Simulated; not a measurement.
# The band structure of WSe₂, by element

Two layers of WSe₂, a = 3.283 Å in the plane. Calculated with the PBE functional and spin–orbit coupling (a plane-wave cutoff of 420 eV and 12 × 12 × 1 k-points). The size of the dots shows how much of each state lies on each element, as shares of the weight projected on atoms.

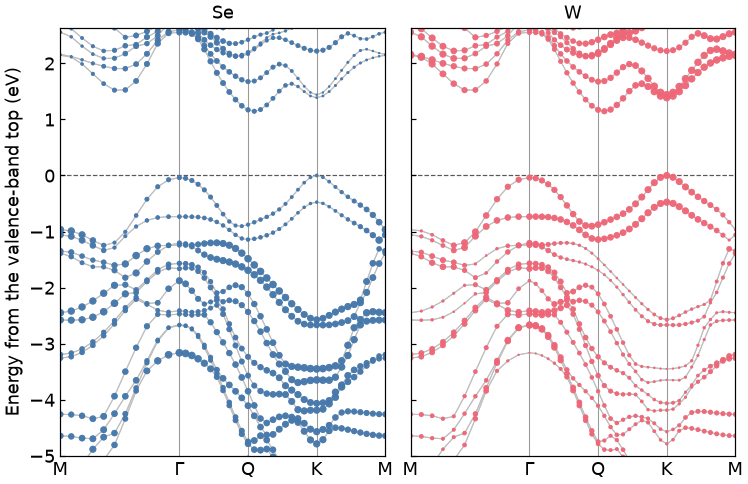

At the valence-band top, at K, 79 % of the weight lies on W and 21 % on Se. At the conduction-band bottom, between Q and K (about 9 % of the way from Q), 60 % of the weight lies on W and 40 % on Se. Along this path the valence-band top lies at K and the conduction-band bottom between Q and K (about 9 % of the way from Q). That makes an indirect gap of 1.15 eV. Vertical transitions start at 1.39 eV, at K. PBE as a rule gives too small a gap, so the measured one is probably larger.

Measured cost: 3.5 min on 4 threads of Intel Xeon at 2.50GHz (Skylake/Cascade Lake), shared host (SCF and bands, PBE+D3(BJ), spin-orbit, WSe2, 6 atoms, k-mesh 12×12×1, cutoff 420 eV).
